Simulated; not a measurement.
**Field-gradient calculation, with input and output: CuAu3**

The run: field-gradient calculation of CuAu3 (P4/mmm, 4 atoms in the cell). Method and program: DFT, LDA, PAW with the program's default frozen-core files, scalar-relativistic, no spin polarisation.

The structure derives from an entry of the Crystallography Open Database. It belongs to a series of runs on one base structure; here: zz strain of +1 %, PAW files.

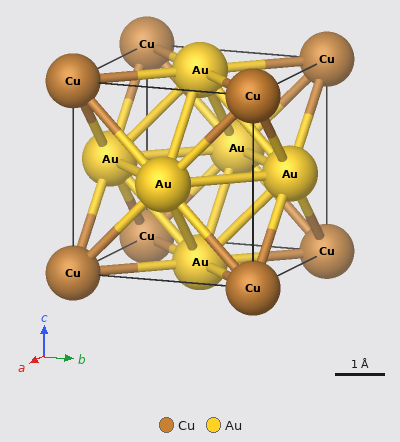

*The input geometry (ball-and-stick view of the cell of the calculation, seen slightly off an axis). An atom can appear more than once, as a periodic image.*

Input:
```yaml
crystal:
  lattice:
    - [3.98, 0.0, 0.0]
    - [0.0, 3.98, 0.0]
    - [0.0, 0.0, 4.0198]
  atoms:
    - { symbol: Cu, position: [0.0, 0.0, 0.0] }
    - { symbol: Au, position: [0.0, 0.5, 0.5] }
    - { symbol: Au, position: [0.5, 0.0, 0.5] }
    - { symbol: Au, position: [0.5, 0.5, 0.0] }
kpoints:
  mp_grid: { grid: [9, 9, 9] }
scf:
  occupations: { method: fermi_dirac, width: 0.05 }
hamiltonian:
  xc: lda
  pseudopotentials: { kind: paw }
output:
  forces: true
  stress: true
  eigenvalues: true
  efg: { contact_densities: true }
  write_density: true
  write_potential: true
  elf: true
  volumetric_format: npy
```

Launched with:
```bash
dft run input.yaml --threads 1 --pin off --max-ram 4096MiB --backend cpu --events-out ev --progress --plain --runs-dir out
```

Output:
```
Au: output.efg is read without spin–orbit coupling, which moves field gradients at and beside such atoms by some per cent and up to a factor of two; PAW files take it under magnetization.noncollinear and magnetization.spin_orbit
Engine: dft, aarch64-unknown-linux-gnu
Pseudopotentials: kind: paw
Pseudopotential: Cu, paw, valence charge 19, recommended cutoff 420 eV (normal), Cu.paw
Pseudopotential: Au, paw, valence charge 19, recommended cutoff 420 eV (normal), Au.paw
Functional definition: SPW92
  exchange = slater_x
  correlation = pw_c
Crystal: 4 atoms, lattice volume = 63.675 Å³
Basis set: ecut = 420 eV, 1237 PW (Γ)
Bands: 46, of which v1, the nominal top of the filled ones, is band 38 counted from 1 (37 counted from 0)
Symmetry: 16 space group operations
Space group: P4/mmm (ITA 123), of the structure as read, at distance tolerance 4.0e-5 Å
k-points: 75 of 729
Non-local potential: Cu, projectors of the file, l = 0: 3, l = 1: 2, l = 2: 3, l = 3: 1
Non-local potential: Au, projectors of the file, l = 0: 3, l = 1: 2, l = 2: 2, l = 3: 1
PAW form: soft (Blöchl's): semilocal exchange-correlation on the pseudo side does not see the compensation charge
PAW frozen core: Cu, regenerated for the run's functional, and the local potential with it (the file was generated under x = pbe(κ = 0.804, μ = 0.2195149727645171), c = pbe(β = 0.06672455060314922))
PAW frozen core: Au, regenerated for the run's functional, and the local potential with it (the file was generated under x = pbe(κ = 0.804, μ = 0.2195149727645171), c = pbe(β = 0.06672455060314922))
PAW one-centre angular grid: Cu, 590 points (default); XC on 64 Gauss nodes
PAW one-centre angular grid: Au, 590 points (default); XC on 64 Gauss nodes
Initial density: superposition of atomic densities (neutral atoms: chi_scale 0, normalization atom), corrected by the library's trained network
Initial wavefunctions: pseudopotential atomic-orbital guess
Functional: x = slater, c = lda
SCF iter   1: F=—  HF=-45150.628109 eV  |F-HF|=—  |Δ(HF+E_count)|=         —  Δρ=1.26e-2  dr2=5.42e-2  ethr=1.77e-3  ⟨swp⟩=6.2  Hψ=11633  notcnv=0  defer=24
preconditioner: auto → Kerker (q_TF=auto, 2.810 Å⁻¹)  [metal: Δε(μ)=0.020 eV  Ē_g=10.517 eV  σ=0.050 eV  W_gap=0.10  n_scr=26 (ndim 8)  ℏωp=30.9 eV  f_vac=0.000  D(μ)=1.06/eV (n_scr^D=6)]
SCF iter   2: F=—  HF=-45150.616834 eV  |F-HF|=—  |Δ(HF+E_count)|=   1.13e-2  Δρ=4.07e-3  dr2=8.23e-3  ethr=7.14e-5  ⟨swp⟩=2.4  Hψ=6286  notcnv=0  defer=188
SCF iter   3: F=—  HF=-45150.614767 eV  |F-HF|=—  |Δ(HF+E_count)|=   2.07e-3  Δρ=2.09e-3  dr2=1.73e-3  ethr=1.08e-5  ⟨swp⟩=1.8  Hψ=4636  notcnv=0  defer=188
SCF iter   4: F=—  HF=-45150.614177 eV  |F-HF|=—  |Δ(HF+E_count)|=   5.91e-4  Δρ=2.36e-4  dr2=4.31e-5  ethr=2.28e-6  ⟨swp⟩=2.1  Hψ=4448  notcnv=0  defer=188
SCF iter   5: F=—  HF=-45150.614182 eV  |F-HF|=—  |Δ(HF+E_count)|=   5.18e-6  Δρ=1.23e-4  dr2=1.49e-5  ethr=5.67e-8  ⟨swp⟩=2.0  Hψ=5849  notcnv=0  defer=188
SCF iter   6: F=—  HF=-45150.614179 eV  |F-HF|=—  |Δ(HF+E_count)|=   3.17e-6  Δρ=3.06e-5  dr2=1.01e-6  ethr=1.95e-8  ⟨swp⟩=2.2  Hψ=4207  notcnv=0  defer=188
SCF iter   7: F=-45150.614179 eV  HF=-45150.614179 eV  |F-HF|=6.10e-8  |Δ(HF+E_count)|=  5.89e-10  Δρ=1.19e-5  dr2=9.52e-8  ethr=1.32e-10  ⟨swp⟩=10.5  Hψ=25640  notcnv=0
SCF 1 converged in 7 iterations: F = -45150.614179 eV  dr2 = 9.52e-8
  greatest PAW one-centre occupation: 1.003 electrons in one spin orbital (limit 2), on the Au atom at site 1 (counted from 0), in its partial waves of l = 0
SCF converged after 7 iterations
Free energy (F): -45150.614179 eV
Harris-Foulkes:  -45150.614179 eV  (|F-HF|=6.10e-8)
Internal energy: -45150.605810 eV  (E = F + TS)
E sigma→0 (E₀):  -45150.609994 eV
Entropy (-TS):   -0.008369 eV (-2.092 meV/atom)
Fermi energy:    19.323851 eV
--- Per-component energies (eV) ---
  E_band       = -1004.839148
  E_kinetic    = 2114.338794
  E_local      = -9413.367216  (includes V_loc(G=0)·N_el)
  E_nonlocal   = 643.917772
  E_hartree    = 4076.946572
  E_xc         = -768.521562
  E_vxc        = -939.658179  (∫ρ·V_xc dr)
  E_paw        = -29869.056372  (= ΣΔE_a)
  E_vpaw       = -1563.965116  (= ΣTr[D̂ρ^β])
  E_aug_tail   = 0.004238  (compensation charges beyond the density's cutoff)
  E_ewald      = -11936.885849
  E_core_change = 2.017813  (= ΣΔE_core)
  E_smearing   = -0.008369  (= −TS)
  E_closure    = 0.000000  (closes the sum)
  Σ components = -45150.614179   (vs F -45150.614179, Δ=0.00e0)
--- Forces (eV/Å), atoms counted from 1 ---
  atom   1  Cu     0.00000000    -0.00000000     0.00000000
  atom   2  Au     0.00000000     0.00000000     0.00000000
  atom   3  Au     0.00000000     0.00000000     0.00000000
  atom   4  Au     0.00000000     0.00000000     0.00000000
  max |Σ_I F_I| component: 9.47e-29 eV/Å
--- Stress (GPa, compression-positive) ---
       -7.071241       0.000000       0.000000
        0.000000      -7.071241       0.000000
        0.000000       0.000000      -7.395334
  P = ⅓ Tr σ = -7.1793 GPa (-71.793 kbar)
--- PAW observables at the nuclei: V_zz in 10²¹ V/m², potentials from the cell's mean, atoms counted from 1 ---
  atom   1  Cu V_zz =    +0.010843   η = 0.0000   by run symmetry: allowed
            electrostatic potential = -3768.414356 V   contact ρ = 146765.939809 e/Å³
  atom   2  Au V_zz =    -4.599335   η = 0.0737   by run symmetry: allowed
            electrostatic potential = -16461.169602 V   contact ρ = 13028754.694901 e/Å³
  atom   3  Au V_zz =    -4.599335   η = 0.0737   by run symmetry: allowed
            electrostatic potential = -16461.169602 V   contact ρ = 13028754.694901 e/Å³
  atom   4  Au V_zz =    -4.696197   η = 0.0000   by run symmetry: allowed
            electrostatic potential = -16461.182161 V   contact ρ = 13028755.046341 e/Å³
--- Band table (eV; the first three rows and the last of 75) ---
  k-point 0: bands = ["-91.8897", "-86.4697", "-86.4554", "-86.4448", "-49.7251", "-49.7251", "-49.7241", "-37.8849", "-37.8849", "-37.8781", "-37.7524", "-37.7485", "-37.7485", "-37.6900", "-37.6900", "-37.6878", "9.4114", "11.9141", "12.7136", "12.7317", "12.7317", "12.8190", "12.8573", "15.1956", "15.2508", "15.2508", "16.4538", "16.5328", "17.4458", "17.6552", "17.6577", "17.7911", "17.7911", "17.8470", "17.8470", "17.8496", "17.8750", "20.1931", "20.3672", "20.3672", "25.0451", "25.2426", "25.9321", "28.9270", "29.0116", "29.0116"]
  k-point 1: bands = ["-91.8897", "-86.4694", "-86.4554", "-86.4451", "-49.7251", "-49.7251", "-49.7241", "-37.8821", "-37.8821", "-37.8726", "-37.7526", "-37.7489", "-37.7489", "-37.6937", "-37.6925", "-37.6925", "9.5546", "11.9991", "12.7513", "12.8077", "12.8077", "12.8406", "12.9642", "15.1390", "15.2698", "15.2698", "16.3579", "16.5505", "17.3398", "17.3643", "17.3643", "17.5936", "17.6295", "17.7546", "17.7546", "17.8498", "17.8751", "19.3247", "20.9048", "20.9048", "25.2038", "25.4006", "26.4760", "28.9816", "28.9816", "28.9850"]
  k-point 2: bands = ["-91.8897", "-86.4686", "-86.4554", "-86.4458", "-49.7251", "-49.7251", "-49.7241", "-37.8745", "-37.8745", "-37.8567", "-37.7529", "-37.7500", "-37.7500", "-37.7108", "-37.6991", "-37.6991", "9.9715", "12.2327", "12.8551", "12.8840", "13.0326", "13.0326", "13.2686", "14.9878", "15.3012", "15.3012", "16.0822", "16.5828", "16.5828", "16.5909", "17.0314", "17.3925", "17.5279", "17.5279", "17.5638", "17.7964", "17.8503", "17.8754", "22.0255", "22.0255", "25.0863", "25.1009", "28.4754", "28.4754", "28.5302", "28.9767"]
  k-point 74: bands = ["-91.8897", "-86.4614", "-86.4610", "-86.4474", "-49.7252", "-49.7252", "-49.7242", "-37.9541", "-37.8512", "-37.8379", "-37.8375", "-37.7205", "-37.7167", "-37.6889", "-37.6843", "-37.6840", "12.1479", "12.1933", "12.2540", "12.2606", "14.3444", "14.3780", "14.4765", "15.0573", "15.2035", "15.2161", "15.6611", "15.7250", "16.9739", "16.9888", "17.2223", "17.4716", "17.5856", "17.6062", "17.6651", "17.6693", "17.6809", "18.6973", "18.8101", "18.8147", "22.3442", "22.3636", "22.8676", "23.7032", "34.1009", "34.3874"]
```

File rho_z.tsv:
```
# z_ang	rho[e/angstrom^3]
# format = dft-planar-average/11
# lattice	3.980000000	0.000000000	0.000000000
# lattice	0.000000000	3.980000000	0.000000000
# lattice	0.000000000	0.000000000	4.019800000
# sites	4
# site	29	0.000000000	0.000000000	0.000000000
# site	79	0.000000000	1.990000000	2.009900000
# site	79	1.990000000	0.000000000	2.009900000
# site	79	1.990000000	1.990000000	0.000000000
0.000000	2.773087e0
0.148881	2.431424e0
0.297763	1.717172e0
0.446644	1.084443e0
0.595526	6.716401e-1
0.744407	4.357549e-1
0.893289	3.394033e-1
1.042170	3.454029e-1
1.191052	4.475326e-1
1.339933	6.916848e-1
1.488815	1.060752e0
1.637696	1.490453e0
1.786578	1.884421e0
1.935459	2.126386e0
2.084341	2.126386e0
2.233222	1.884421e0
2.382104	1.490453e0
2.530985	1.060752e0
2.679867	6.916848e-1
2.828748	4.475326e-1
2.977630	3.454029e-1
3.126511	3.394033e-1
3.275393	4.357549e-1
3.424274	6.716401e-1
3.573156	1.084443e0
3.722037	1.717172e0
3.870919	2.431424e0
```

File v_z.tsv:
```
# z_ang	v_es[eV]	v_tot[eV]
# format = dft-planar-average/11
# xc	lda
# density_cutoff_ev	1680
# datasets	Cu=:simpson_from_first_knot:soft:shift=-2679975	Au=:simpson_from_first_knot:soft:shift=-2212237
# lattice	3.980000000	0.000000000	0.000000000
# lattice	0.000000000	3.980000000	0.000000000
# lattice	0.000000000	0.000000000	4.019800000
# sites	4
# site	29	0.000000000	0.000000000	0.000000000
# site	79	0.000000000	1.990000000	2.009900000
# site	79	1.990000000	0.000000000	2.009900000
# site	79	1.990000000	1.990000000	0.000000000
0.000000	6.091933e0	-7.868707e0
0.148881	6.552154e0	-7.236022e0
0.297763	7.952448e0	-5.364434e0
0.446644	1.026350e1	-2.401111e0
0.595526	1.319140e1	1.210087e0
0.744407	1.602192e1	4.596459e0
0.893289	1.783068e1	6.684917e0
1.042170	1.789163e1	6.644757e0
1.191052	1.605162e1	4.313077e0
1.339933	1.295611e1	4.310290e-1
1.488815	9.639609e0	-3.811085e0
1.637696	6.888915e0	-7.446282e0
1.786578	5.038071e0	-9.975170e0
1.935459	4.132637e0	-1.124292e1
2.084341	4.132637e0	-1.124292e1
2.233222	5.038071e0	-9.975170e0
2.382104	6.888915e0	-7.446282e0
2.530985	9.639609e0	-3.811085e0
2.679867	1.295611e1	4.310290e-1
2.828748	1.605162e1	4.313077e0
2.977630	1.789163e1	6.644757e0
3.126511	1.783068e1	6.684917e0
3.275393	1.602192e1	4.596459e0
3.424274	1.319140e1	1.210087e0
3.573156	1.026350e1	-2.401111e0
3.722037	7.952448e0	-5.364434e0
3.870919	6.552154e0	-7.236022e0
```

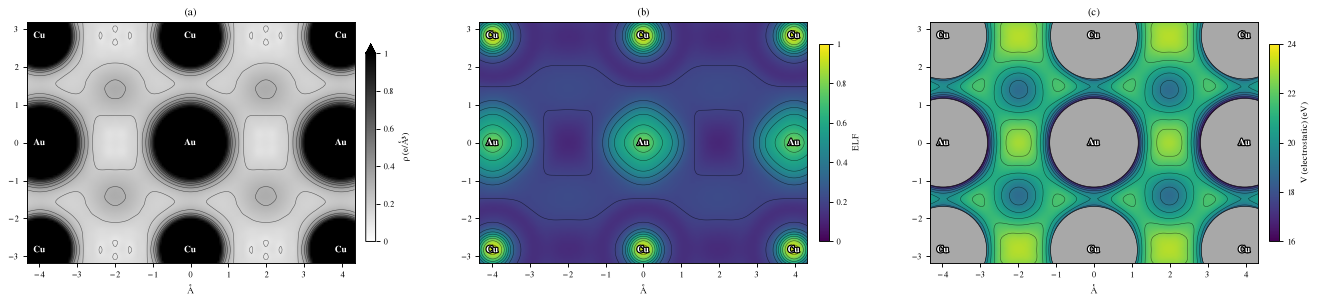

*(a) valence electron density; (b) electron localisation function; (c) electrostatic potential (local pseudopotential plus Hartree) felt by an electron on the (011) plane of the conventional cell. Grey discs, where drawn, cover atomic cores.*

The section cuts through Cu and Au sites. Cu–Au (2.83 Å): the density is about 0.24 e/Å³ at the midpoint; the ELF is about 0.20 at the midpoint; no localised pair between them. Away from the nuclei the density in this plane falls to 0.09 e/Å³ at its lowest. The strong features right at Cu and Au lie inside the PAW spheres (semicore, d or f shells) and say nothing about bonding. Outside the cores the potential energy rises away from the atoms and is highest about 2.0 Å from the nearest atoms; outside the discs it spans about 7 eV, and its zero is arbitrary. Core electrons are frozen (PAW), so the fields are smoothed inside the atomic spheres.

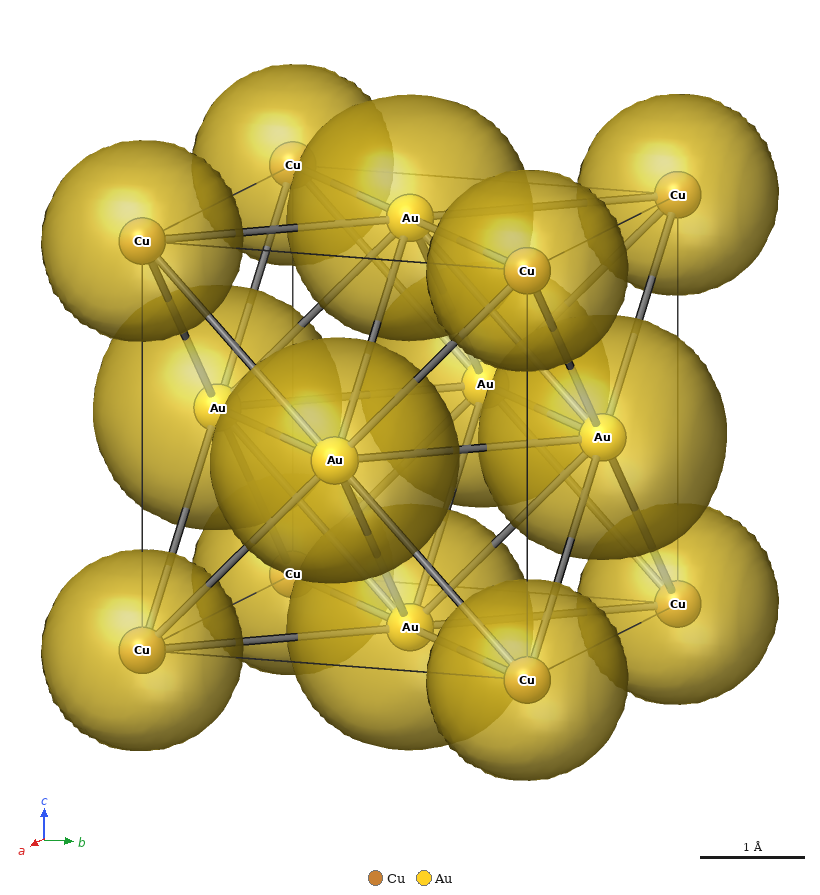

*Isosurface of the valence charge density (pseudo) at 0.4 e/Å³ (yellow), seen slightly off an axis. Sticks mark near contacts. The outline is the cell set on symmetry axes.*

At this value the density breaks into separate islands; it holds about 90 % of the electrons treated as valence (semicore included). It is pinched off along the Cu–Au (2.81 Å) and Au–Au (2.81 Å) contacts. On the grid the lowest density along these lines, outside the cores, is 0.23 e/Å³ (Cu–Au, 2.81 Å) and 0.33 e/Å³ (Au–Au, 2.81 Å).

Results in brief:

| quantity | value |
| --- | --- |
| outcome | converged |
| space group (tolerance 0.01 Å) | P4/mmm (123) |
| electrons treated | 76 |
| free energy | −45150.6142 eV |
| Fermi energy | 19.324 eV |
| pressure | −7.18 GPa |
| field gradient V_zz (10²¹ V/m²) | Cu 0.0108, Au −4.60, Au −4.60, Au −4.70 |
| largest force (length of the vector) | under 0.001 eV/Å |
| hardware | 1 thread of Arm Neoverse N1, 24 GiB of memory available, shared host |
| wall time | 31 s |
| peak memory | 0.49 GiB |

Warnings of the run: the field gradients leave out spin–orbit coupling. Spin–orbit coupling is left out, which matters for Au. The cell is under a tension of 7.2 GPa at this level, so it is not at its equilibrium volume.
